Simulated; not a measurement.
**BClH3NOSi: reading failed and doubtful runs**

3 inputs were typed for BClH3NOSi. Each is run as it stands; the log then has to tell whether the result can be used.

Computed with an electronic-structure code, Gaussian basis. Level: the settings change from run to run.

## 1. The relaxed structure

An earlier PBE0-D4 in a triple-zeta def2 set relaxation fixed the geometry.

SMILES `O[Si]1(Cl)BN1`, 8 atoms, charge 0, spin multiplicity 1.

Atoms are counted from 1 here; the program's logs count them from 0.

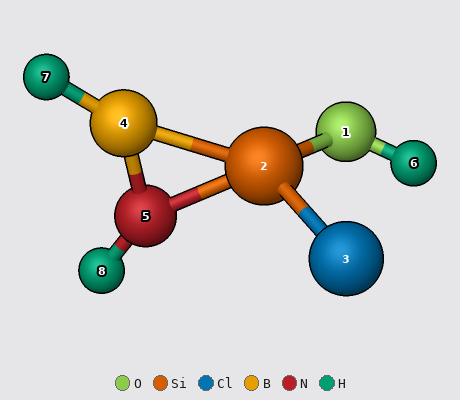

The structure; oxygen green, silicon orange, chlorine blue, boron amber, nitrogen red, hydrogen teal; atoms are numbered from 1 in the order of the file.

Geometry (Å):

```
O     0.08225    0.48828    1.84767
Si    0.12851    0.51739    0.21684
Cl   -0.76100    2.28560   -0.35125
B     0.93280   -0.75585   -0.93574
N    -0.42902   -0.87695   -0.62909
H    -0.40364    1.19363    2.27980
H     1.69848   -1.37889   -1.59580
H    -1.15629   -1.53040   -0.88822
```

## 2. Attempt 1

Input file in.yaml:

```yaml
crystal:
  periodic: [true, true, true]
  atoms:
    - {symbol: O, position_ang: [0.086364, 0.512688, 1.940059]}
    - {symbol: Si, position_ang: [0.134939, 0.543263, 0.227681]}
    - {symbol: Cl, position_ang: [-0.799046, 2.399877, -0.368810]}
    - {symbol: B, position_ang: [0.979440, -0.793647, -0.982529]}
    - {symbol: N, position_ang: [-0.450469, -0.920801, -0.660549]}
    - {symbol: H, position_ang: [-0.423821, 1.253316, 2.393787]}
    - {symbol: H, position_ang: [1.783402, -1.447833, -1.675595]}
    - {symbol: H, position_ang: [-1.214105, -1.606924, -0.932633]}
basis:
  gaussian: {orbitals: def2-SVP}
hamiltonian: {xc: {name: revPBE}, dispersion: d3bjatm}
output: {forces: true}
```

Run with:

```bash
> dft run in.yaml --threads 2 --pin off --events-out ev --progress --plain --max-ram 4352MiB
```

The log of the run:

```text
Error: YAML parse error: error: line 2 column 3: crystal: missing field `lattice` (a structure is typed as `lattice` and `atoms`, a molecule's as `atoms` in Å alone, or read from a run's directory, `checkpoint`)
 --> <input>:2:3
  |
1 | crystal:
2 |   periodic: [true, true, true]
  |   ^ crystal: missing field `lattice` (a structure is typed as `lattice` and `atoms`, a molecule's as `atoms` in Å alone, or read from a run's directory, `checkpoint`)
3 |   atoms:
4 |     - {symbol: O, position_ang: [0.086364, 0.512688, 1.940059]}
  |
```

Wall time 0.05 s (2 threads of AMD EPYC 9R45, shared host).

What is wrong: The program refused the input. The molecule is marked periodic without a cell. Its coordinates are also moved off the relaxed structure. To mend it, set periodic to false, or give a lattice.

## 3. Attempt 2

Input file in.yaml:

```yaml
crystal:
  periodic: [false, false, false]
  atoms:
    - {symbol: O, position_ang: [0.337038, 0.484001, 1.882461]}
    - {symbol: Si, position_ang: [0.170539, 0.656933, 0.048666]}
    - {symbol: Cl, position_ang: [-1.050953, 2.303393, -0.457002]}
    - {symbol: B, position_ang: [0.930962, -0.800259, -0.874797]}
    - {symbol: Xx, position_ang: [-0.597582, -0.791190, -0.792052]}
    - {symbol: H, position_ang: [-0.195563, 1.206032, 2.225100]}
    - {symbol: H, position_ang: [1.732320, -1.215233, -1.594059]}
    - {symbol: H, position_ang: [-1.090250, -1.762082, -0.977257]}
basis:
  gaussian: {orbitals: def2-SVPD}
hamiltonian: {xc: {name: HF}}
correlation: {method: mp2}
```

Same command.

The log of the run:

```text
Error: YAML parse error: error: line 8 column 16: `Xx` is not an element symbol (H … Og, case-exact)
  --> <input>:8:16
   |
 6 |     - {symbol: Cl, position_ang: [-1.050953, 2.303393, -0.457002]}
 7 |     - {symbol: B, position_ang: [0.930962, -0.800259, -0.874797]}
 8 |     - {symbol: Xx, position_ang: [-0.597582, -0.791190, -0.792052]}
   |                ^ `Xx` is not an element symbol (H … Og, case-exact)
 9 |     - {symbol: H, position_ang: [-0.195563, 1.206032, 2.225100]}
10 |     - {symbol: H, position_ang: [1.732320, -1.215233, -1.594059]}
   |
```

Run time: 0.05 s. Hardware: 2 threads of AMD EPYC 9R45, shared host.

What is wrong: Refused before any calculation. An element symbol is wrong. Its coordinates are also moved off the relaxed structure. Fix: correct the symbol.

## 4. Attempt 3

Input file in.yaml:

```yaml
crystal:
  periodic: [false, false, false]
  atoms:
    - {symbol: O, position_ang: [0.082251, 0.488275, 1.847675]}
    - {symbol: Si, position_ang: [0.128514, 0.517393, 0.216839]}
    - {symbol: Cl, position_ang: [-0.760996, 2.285597, -0.351247]}
    - {symbol: B, position_ang: [0.932800, -0.755854, -0.935742]}
    - {symbol: N, position_ang: [-0.429018, -0.876953, -0.629094]}
    - {symbol: H, position_ang: [-0.403639, 1.193634, 2.279797]}
    - {symbol: H, position_ang: [1.698478, -1.378888, -1.595804]}
    - {symbol: H, position_ang: [-1.156291, -1.530404, -0.888222]}
basis:
  gaussian: {orbitals: cc-pVTZ-PP}
hamiltonian: {xc: {name: B3LYP5}}
accuracy: high
output: {forces: true}
```

Same command.

The log of the run:

```text
Functional definition: B3LYP5
  name "B3LYP5"
  cite "Stephens, Devlin, Chabalowski & Frisch, J. Phys. Chem. 98, 11623 (1994) doi:10.1021/j100096a001"
  cite "Becke, Phys. Rev. A 38, 3098 (1988) doi:10.1103/PhysRevA.38.3098"
  cite "Lee, Yang & Parr, Phys. Rev. B 37, 785 (1988) doi:10.1103/PhysRevB.37.785"
  cite "Vosko, Wilk & Nusair, Can. J. Phys. 58, 1200 (1980) doi:10.1139/p80-159"
  parameter a0 = 0.2
  parameter ax = 0.72
  parameter ac = 0.81
  exchange = (1 - a0 - ax)*slater_x + ax*b88_x + a0*exact_x
  correlation = (1 - ac)*vwn5_c + ac*lyp_c
Error: <dir> the basis set cc-pVTZ-PP has no functions for O
```

Wall time 0.05 s (2 threads of AMD EPYC 9R45, shared host).

Diagnosis: The program refused the input. The basis set is misnamed or doesn't suit the job. Cure: name an orbital basis set that the library holds for every element here.

## 5. How the tries ended

```tsv
attempt	level	ended	cause	time
1	revPBE/def2-SVP	refused	the molecule is marked periodic without a cell	0.05 s
2	MP2/def2-SVPD	refused	an element symbol is wrong	0.05 s
3	B3LYP5/cc-pVTZ-PP	refused	the basis set is misnamed or doesn't suit the job	0.05 s
```

**Reading.** 3 refused. A refusal costs next to no computing time.
